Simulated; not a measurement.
# The substitutional impurity W_Hf in HfO2 (P2_1/c) at charge −1

How does the lattice of HfO2 (P2_1/c) respond to W_Hf at charge −1, and which states lie at the filling edge? The model is a cell of 96 host atoms with 1 Hf taken out and 1 W put in.

Main program and level: unnamed code; plane-wave PAW DFT, r2SCAN; relaxation and single points of a defect supercell at fixed charge in a uniform background.

### 1. The starting structure

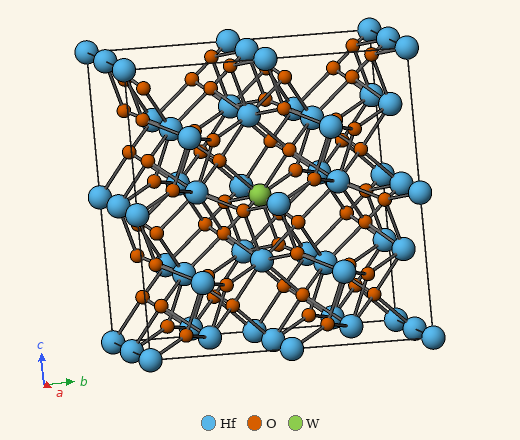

The cell as given, slightly off an axis (hafnium blue, oxygen orange, tungsten green). Bonds to atoms that aren't drawn are left out. Some periodic images of atoms are drawn too.

The cell holds 96 atoms: 31 Hf, 64 O and 1 W. Cell: a = 10.229 Å, b = 10.363 Å, c = 10.593 Å, α = 90.0°, β = 99.5°, γ = 90.0°. It derives from HfO2 (space group P2_1/c). Nearest the centre at fractional (0.638, 0.521, 0.604): W88 at 0.00 Å, O93 at 2.04 Å, O22 at 2.05 Å, O68 at 2.14 Å, O84 at 2.14 Å, O91 at 2.16 Å, O53 at 2.24 Å, O90 at 2.25 Å. The cell carries charge −1.

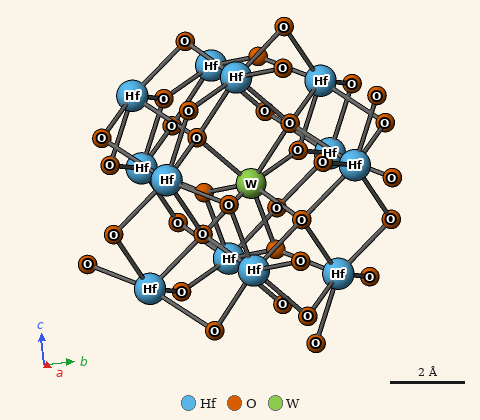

The atoms within 5 Å of the centre.

Known beforehand: the electronic dielectric constant, principal values (4.68, 5.06, 5.10), and the static one, principal values (15.30, 19.46, 21.76), computed on the host (DFPT, PBEsol, on the r2SCAN cell), and a cell off the functional's own equilibrium shifts the ionic part.

The cell's shortest repeat is 10.2 Å.

The total moment is held at 3 μB.

### 2. Relaxing the atoms, r2SCAN

Each atom starts 0.05 Å or so off its site in a random direction. Forces are taken at one point at (¼, ¼, ¼). The cell holds 1 electron more than the neutral one, with a uniform background that keeps it neutral on the whole. The moment is locked at 3 μB to get this spin state; other moments, where tried, are runs of their own.

Contents of qm1_M3.relax/input.yaml:

```yaml
crystal:
  lattice:
    - [10.22945049, 0.0, 0.00878192]
    - [0.0, 10.36262867, 0.0]
    - [-1.7504376, 0.0, 10.44767514]
  atoms:
    - { symbol: Hf, position: [0.13808867, 0.22908642, 0.35413071] }
    - { symbol: Hf, position: [0.36191133, 0.47908642, 0.39586929] }
[... 2 atom lines left out ...]
    - { symbol: O, position: [0.22399849, 0.37118579, 0.48921096] }
[... 5 atom lines left out ...]
    - { symbol: O, position: [0.46502867, 0.33326232, 0.32786839] }
[... 2 atom lines left out ...]
    - { symbol: Hf, position: [0.36191133, 0.47908642, 0.89586929] }
    - { symbol: Hf, position: [0.36191133, 0.27091358, 0.64586929] }
[... 6 atom lines left out ...]
    - { symbol: O, position: [0.46502867, 0.41673768, 0.57786839] }
    - { symbol: O, position: [0.46502867, 0.33326232, 0.82786839] }
[... 6 atom lines left out ...]
    - { symbol: O, position: [0.27600151, 0.62118579, 0.26078904] }
[... 4 atom lines left out ...]
    - { symbol: O, position: [0.46502867, 0.83326232, 0.32786839] }
    - { symbol: O, position: [0.03497133, 0.58326232, 0.42213161] }
[... 2 atom lines left out ...]
    - { symbol: Hf, position: [0.36191133, 0.77091358, 0.64586929] }
[... 2 atom lines left out ...]
    - { symbol: O, position: [0.27600151, 0.62118579, 0.76078904] }
    - { symbol: O, position: [0.27600151, 0.62881421, 0.51078904] }
[... 1 atom line left out ...]
    - { symbol: O, position: [0.03497133, 0.66673768, 0.67213161] }
    - { symbol: O, position: [0.46502867, 0.91673768, 0.57786839] }
    - { symbol: O, position: [0.46502867, 0.83326232, 0.82786839] }
    - { symbol: O, position: [0.03497133, 0.58326232, 0.92213161] }
    - { symbol: Hf, position: [0.63808867, 0.22908642, 0.35413071] }
    - { symbol: Hf, position: [0.86191133, 0.47908642, 0.39586929] }
[... 2 atom lines left out ...]
    - { symbol: O, position: [0.72399849, 0.37118579, 0.48921096] }
[... 2 atom lines left out ...]
    - { symbol: O, position: [0.72399849, 0.37881421, 0.23921096] }
[... 4 atom lines left out ...]
    - { symbol: Hf, position: [0.63808867, 0.22908642, 0.85413071] }
    - { symbol: Hf, position: [0.86191133, 0.47908642, 0.89586929] }
    - { symbol: Hf, position: [0.86191133, 0.27091358, 0.64586929] }
[... 1 atom line left out ...]
    - { symbol: O, position: [0.72399849, 0.37118579, 0.98921096] }
    - { symbol: O, position: [0.77600151, 0.12118579, 0.76078904] }
    - { symbol: O, position: [0.77600151, 0.12881421, 0.51078904] }
    - { symbol: O, position: [0.72399849, 0.37881421, 0.73921096] }
    - { symbol: O, position: [0.53497133, 0.16673768, 0.67213161] }
    - { symbol: O, position: [0.96502867, 0.41673768, 0.57786839] }
    - { symbol: O, position: [0.96502867, 0.33326232, 0.82786839] }
[... 1 atom line left out ...]
    - { symbol: Hf, position: [0.63808867, 0.72908642, 0.35413071] }
[... 3 atom lines left out ...]
    - { symbol: O, position: [0.72399849, 0.87118579, 0.48921096] }
    - { symbol: O, position: [0.77600151, 0.62118579, 0.26078904] }
    - { symbol: O, position: [0.77600151, 0.62881421, 0.01078904] }
[... 1 atom line left out ...]
    - { symbol: O, position: [0.53497133, 0.66673768, 0.17213161] }
[... 2 atom lines left out ...]
    - { symbol: O, position: [0.53497133, 0.58326232, 0.42213161] }
    - { symbol: Hf, position: [0.63808867, 0.72908642, 0.85413071] }
[... 1 atom line left out ...]
    - { symbol: Hf, position: [0.86191133, 0.77091358, 0.64586929] }
    - { symbol: W, position: [0.63808867, 0.52091358, 0.60413071], spin: 3.0 }
[... 1 atom line left out ...]
    - { symbol: O, position: [0.77600151, 0.62118579, 0.76078904] }
    - { symbol: O, position: [0.77600151, 0.62881421, 0.51078904] }
    - { symbol: O, position: [0.72399849, 0.87881421, 0.73921096] }
    - { symbol: O, position: [0.53497133, 0.66673768, 0.67213161] }
[... 2 atom lines left out ...]
    - { symbol: O, position: [0.53497133, 0.58326232, 0.92213161] }
  host:
    repeats: [2, 2, 2]
    atoms:
      - { symbol: Hf, position: [0.27617734, 0.45817284, 0.70826142] }
      - { symbol: Hf, position: [0.72382266, 0.95817284, 0.79173858] }
      # ... 10 more atoms of the perfect host
total_charge: -1
basis:
  ecutwfc: 500
  xc_grid: 2
hamiltonian:
  xc: r2scan
  pseudopotentials: { kind: paw, paw: { folder: soft_1 } }
kpoints:
  mp_grid: { grid: [1, 1, 1], shift: [0.25, 0.25, 0.25] }
magnetization:
  spin_polarized: true
  initial_magnetization: 3
  spin_locking: { lock_magnetization: hard }
scf:
  occupations: { method: fixed }
  max_iter: 80
output:
  forces: true
  charged_corrections:
    epsilon: [[5.04, 0.0, 0.14], [0.0, 5.06, 0.0], [0.14, 0.0, 4.74]]
    static_epsilon: [[21.35, 0.0, 1.58], [0.0, 19.46, 0.0], [1.58, 0.0, 15.71]]
    defect_position: [0.638089, 0.520914, 0.604131]
relax:
  f_tol: 0.02
  max_steps: 80
  random_displacement: { amplitude: 0.05, seed: 5355 }
checkpoint:
  write: "../qm1_M3.relax.run"
  compress: false
  write_wavefunctions: true
  write_every: 100000
```

On the command line:

```console
> dft run input.yaml --threads 32 --pin off --max-ram 56524MiB --backend cuda --events-out ev --progress --plain --runs-dir out --max-vram 78GiB
```

What it wrote:

```text
Warning: This run holds its total moment fixed (magnetization.spin_locking.lock_magnetization: hard) and mixes its density by anderson or broyden (scf.mixing.algorithm, typed or taken by auto). Slabs  [...]
Engine: dft, aarch64-unknown-linux-gnu
[...]
Pseudopotential: Hf, paw, valence charge 26, recommended cutoff 500 eV (meta_gga), soft_1/Hf.paw
Pseudopotential: O, paw, valence charge 6, recommended cutoff 500 eV (meta_gga), soft_1/O.paw
Pseudopotential: W, paw, valence charge 14, recommended cutoff 500 eV (meta_gga), soft_1/W.paw
Functional definition: r2SCAN
[...]
Crystal: 96 atoms, lattice volume = 1107.655 Å³
Basis set: ecut = 500 eV, 28081 PW (Γ), exchange–correlation on 150×160×160 points (8 copies of the dense FFT grid, shifted against one another)
Bands: 725, of which v1, the nominal top of the filled ones, is band 603 counted from 1 (602 counted from 0)
[...]
k-points: 1
[...]
Functional: x = r2scan, c = r2scan; τ floored in thin density (d = 2e-4 eV/Å³)
SCF iter   1: F=—  HF=-534732.371278 eV  |F-HF|=—  |Δ(HF+E_count)|=         —  Δρ=5.62e-2 (↑5.62e-2 ↓4.51e-2)  dr2=1.75e2  dr2_τ=2.10e0  dr2_m=3.49e0  M=3.000 μB ∫|m|=3.217 μB  β_m=1.20  ethr=3.10e-3  [...]
[...]
spin=Collinear: Resta preconditioning applied to the charge; magnetization (m = ρ↑ − ρ↓) channel mixes plain (no charge-response kernel on spin).
SCF iter   2: F=—  HF=-534711.035096 eV  |F-HF|=—  |Δ(HF+E_count)|=    2.13e1  Δρ=3.31e-2 (↑3.09e-2 ↓3.31e-2)  dr2=7.10e1  dr2_τ=4.64e-1  dr2_m=1.26e-1  M=3.000 μB ∫|m|=3.186 μB  β_m=1.20  ethr=3.10e- [...]
[...]
SCF 1 converged in 17 iterations: F = -534708.105599 eV  dr2 = 1.18e-6
[...]
SCF 2 converged in 9 iterations: F = -534709.752305 eV  dr2 = 5.51e-5
[...]
SCF 8 converged in 2 iterations: F = -534710.654962 eV  dr2 = 3.00e-8
[...]
```

Run time: 18 s. Hardware: 1 × NVIDIA GB200 with 32 threads of Arm Neoverse V2, shared host; peak memory 4.2 GiB; 56 s of CPU time.

The steps of the relaxation:

| step | energy less that of the first step (eV) | largest force component (eV/Å) |
| --- | --- | --- |
| 1 | 0.0000 | 2.8895 |
| 2 | -1.6467 | 1.0309 |
| 3 | -2.4664 | 0.4184 |
| 4 | -2.5342 | 0.2120 |
| 5 | -2.5479 | 0.0715 |
| 6 | -2.5490 | 0.0252 |
| 7 | -2.5494 | 0.0059 |

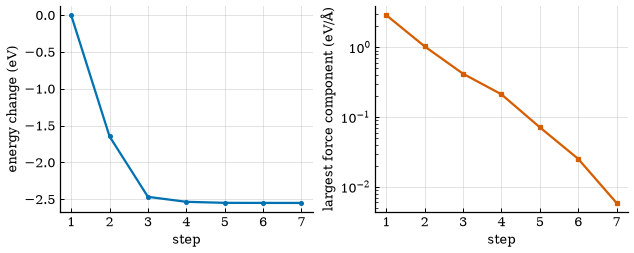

Energy and largest force along the relaxation.

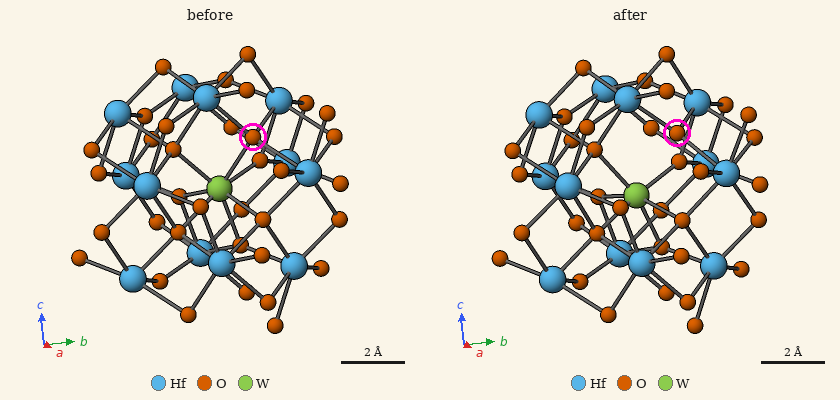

Before and after: the atoms that start within 5 Å of the centre. O90, which moves most, is ringed if it is among them.

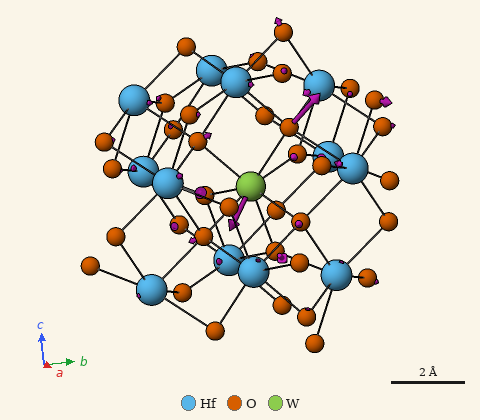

Displacements in the relaxation from the typed sites near the centre, exaggerated, the mean shift taken out; the longest in the cell stands for 0.25 Å.

The atoms that moved most (Å, from the sites as typed, ahead of the random displacement, the mean shift of all atoms taken out):

```
atom      dx      dy      dz  length
 O90   0.140   0.140   0.160   0.254
 W88  -0.068  -0.094  -0.185   0.219
 O22  -0.099  -0.013   0.012   0.101
 O84  -0.056   0.049  -0.051   0.090
 O95   0.052   0.056  -0.012   0.078
Hf39   0.055  -0.032   0.000   0.063
 O79  -0.017  -0.017   0.047   0.052
Hf87  -0.029  -0.038   0.016   0.051
```

The largest force component ends at 0.0059 eV/Å, within the tolerance of 0.02 eV/Å. The energy fell by 2.55 eV, counted from the randomly displaced start.

Neighbours of W88 at the end:

```csv
atom,distance (Å)
O22,2.021
O84,2.067
O93,2.106
O53,2.151
O91,2.214
O68,2.221
O90,2.713
Hf2,3.157
```

### 3. Levels and charges at this geometry

Defect states can disperse in a cell of this size, so the energy is taken again at a 2×2×2 shifted mesh, on the relaxed structure. This run also reports how far each state near the gap is spread, and the spin density at the nuclei.

The sampling is now a 2×2×2 shifted mesh.

Contents of qm1_M3.point/input.yaml:

```yaml
crystal:
  checkpoint: "../qm1_M3.relax.run"
  host: checkpoint
total_charge: -1
basis:
  ecutwfc: 500
  xc_grid: 2
hamiltonian:
  xc: r2scan
  pseudopotentials: { kind: paw, paw: { folder: soft_1 } }
kpoints:
  mp_grid: { grid: [2, 2, 2], shift: [0.5, 0.5, 0.5] }
magnetization:
  spin_polarized: true
  initial_magnetization: 3
  spin_locking: { lock_magnetization: hard }
scf:
  occupations: { method: fermi_dirac, width: 0.01 }
  max_iter: 80
output:
  forces: true
  eigenvalues: true
  charged_corrections:
    epsilon: [[5.04, 0.0, 0.14], [0.0, 5.06, 0.0], [0.14, 0.0, 4.74]]
    static_epsilon: [[21.35, 0.0, 1.58], [0.0, 19.46, 0.0], [1.58, 0.0, 15.71]]
    defect_position: [0.638089, 0.520914, 0.604131]
  eigenstates: { localisation: true }
  populations: true
  efg: {}
checkpoint:
  read: "../qm1_M3.relax.run"
  write: "../qm1_M3.point.run"
  compress: false
  write_wavefunctions: false
  write_every: 100000
```

What it wrote:

```text
[...]
crystal.checkpoint: the structure is that of <dir>, a `relax` run, at its step 7: its result, under r2scan at a charge of -1 e; 96 atoms read, 1 with a starting moment; crystal.structure_sha256 for th [...]
Hf, W: output.efg is read without spin–orbit coupling, which moves field gradients at and beside such atoms by some per cent and up to a factor of two; PAW files take it under magnetization.noncolline [...]
[...]
Crystal: 96 atoms, lattice volume = 1107.655 Å³
Basis set: ecut = 500 eV, 28081 PW (Γ), exchange–correlation on 150×160×160 points (8 copies of the dense FFT grid, shifted against one another)
Bands: 725, of which v1, the nominal top of the filled ones, is band 603 counted from 1 (602 counted from 0)
[...]
k-points: 4 of 8 (time reversal used)
[...]
SCF 1 converged in 5 iterations: F = -534710.648040 eV  dr2 = 4.90e-8
[...]
SCF converged after 5 iterations
[...]
--- Löwdin populations: 96 sites ---
[...]
spilling = 0.002757 (of n_electrons = 1205.000000)
[...]
```

Run time: 16 s. Hardware: 1 × NVIDIA GB200 with 32 threads; peak memory 5.1 GiB.

Under r2SCAN at a 2×2×2 shifted mesh the largest force component on this structure is 0.01 eV/Å.

States next to the filling edge at the first k-point, on the run's own zero (eigenstates.tsv). The participation number counts the atoms that a state is spread over, of 96; bands count from 0.

| spin | band | energy (eV) | occupation | participation | largest share on | share |
| --- | --- | --- | --- | --- | --- | --- |
| down | 595 | 12.090 | 1.00 | 41.5 | O93 | 0.07 |
| down | 596 | 12.137 | 1.00 | 47.5 | O90 | 0.06 |
| down | 597 | 12.187 | 1.00 | 42.5 | O90 | 0.05 |
| down | 598 | 12.241 | 1.00 | 20.5 | O90 | 0.16 |
| down | 599 | 12.400 | 1.00 | 34.3 | O93 | 0.07 |
| down | 600 | 12.445 | 1.00 | 37.7 | O95 | 0.06 |
| down | 601 | 17.300 | 0.00 | 62.0 | Hf2 | 0.03 |
| down | 602 | 17.352 | 0.00 | 66.1 | W88 | 0.03 |
| down | 603 | 17.477 | 0.00 | 66.0 | Hf2 | 0.03 |
| down | 604 | 17.616 | 0.00 | 55.7 | W88 | 0.04 |
| down | 605 | 17.647 | 0.00 | 54.9 | Hf28 | 0.04 |
| up | 598 | 12.210 | 1.00 | 32.9 | O90 | 0.09 |
| up | 599 | 12.382 | 1.00 | 28.0 | O93 | 0.06 |
| up | 600 | 12.433 | 1.00 | 29.6 | O95 | 0.07 |
| up | 601 | 15.655 | 1.00 | 2.4 | W88 | 0.64 |
| up | 602 | 15.754 | 1.00 | 2.5 | W88 | 0.62 |
| up | 603 | 16.075 | 1.00 | 2.4 | W88 | 0.63 |
| up | 604 | 17.308 | 0.00 | 56.6 | Hf4 | 0.04 |
| up | 605 | 17.410 | 0.00 | 61.0 | Hf74 | 0.04 |
| up | 606 | 17.503 | 0.00 | 62.1 | Hf4 | 0.03 |
| up | 607 | 17.643 | 0.00 | 54.4 | Hf3 | 0.04 |
| up | 608 | 17.676 | 0.00 | 52.2 | Hf28 | 0.05 |

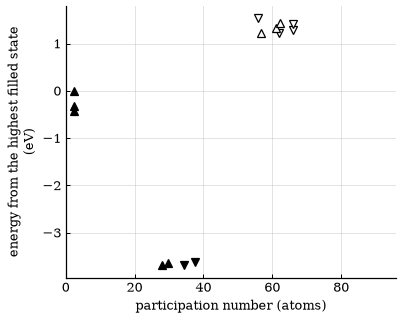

States next to the filling edge at the first k-point: energy against spread. Filled marks are occupied, open marks empty; triangles up and down are the spins.

Under r2SCAN at the first k-point of a 2×2×2 shifted mesh, the highest filled state is spin up, spread over 2 of 96 atoms, and the lowest empty one, 1.23 eV above it, is spin down, spread over 62 of 96 atoms.

The largest moments in the atoms' spheres: W88 1.27, O90 0.03, O22 0.03, O84 0.03, O91 0.03, O53 0.03 μB.

Contact couplings A = (2/3) μ0 ge μB gN μN ρs / (2S h), for each element's most abundant magnetic isotope:

```csv
atom,isotope,distance from the centre (Å),contact spin density (e/Å³),A (MHz)
W88,183W,0.22,-13.8,-128.5
O90,17O,2.50,0.518,-15.5
Hf2,177Hf,3.34,0.771,6.9
O91,17O,2.19,0.191,-5.7
Hf63,177Hf,3.40,0.563,5.0
Hf50,177Hf,3.44,0.501,4.5
Hf73,177Hf,3.41,0.467,4.2
O68,17O,2.13,0.115,-3.4
O84,17O,2.22,0.108,-3.2
Hf15,177Hf,3.94,0.356,3.2
```

From the caveats of place-levels on the r2SCAN run of this state at a 2×2×2 shifted mesh, each cut to its opening words:

- charge −1 (3 μB): its displacements don't fall off away from the defect: farther atoms stand 0.014 Å off the host's places
- charge −1 (3 μB): flagged: stability check not made

### 4. Results

* charge: −1
* total moment: 3.00 μB, locked in the input
* energy gained in the first finished relaxation of this state as set up: 2.55 eV, from the randomly displaced start
* largest displacement from the ideal sites: 0.25 Å
* neighbours of W88: O 2.02, O 2.07, O 2.11, O 2.15, O 2.21, O 2.22 Å
* correction by place-levels, image charge and alignment (r2SCAN): 0.15 eV
* move of W88 off its site: 0.22 Å
* highest filled state at the first k-point: spin up, spread over 2 of 96 atoms
* lowest empty state at the first k-point: 1.23 eV above it, spin down, spread over 62 of 96 atoms
* largest contact hyperfine coupling: -128 MHz (183W, W88)

What this shows: At charge −1 the cell relaxes by 2.55 eV from its start (a figure that depends in part on that start) in its first finished relaxation; after the last one (r2SCAN) atoms stand up to 0.25 Å from the ideal sites; at the first k-point the highest filled state is spread over 2 of 96 atoms and the lowest empty one lies 1.23 eV above it. place-levels (r2SCAN) holds charge −1 at 3 μB (lowest) and 1 μB (0.23 eV over the lowest), and puts (0/−1) at 4.19 eV above the valence top, with a gap of 4.60 eV. The energy fell by 2.549 eV from the randomly displaced start; against the sites as typed, O90 ends farthest off, by 0.25 Å, once the mean shift is taken out. Against a neutral run at the same places, place-levels reads the difference in charge as narrow (1.03 Å where it is widest against the cell, wide from 1.75 Å); the carrier so read can be that of either run. Limits: r2SCAN makes the gap too small and tends to spread out bound carriers; spin–orbit coupling, which can matter with heavy atoms, is left out.

[Logs are printed without paths, hosts, clocks, repeated set-up lines and the standing remarks that a program may print on its own settings, such as how far it seeks lower states.]

[Hosts, paths, dates, database ids (printed as entryN), source tags and the programs' standing remarks are cut or masked in the printed files.]

[A defect's name tells the site on which it was built; relaxed atoms can leave that site.]

[For some hosts the program warned that the k-mesh of the response run may be too coarse for force constants and the static dielectric constant; such warnings are not shown here.]
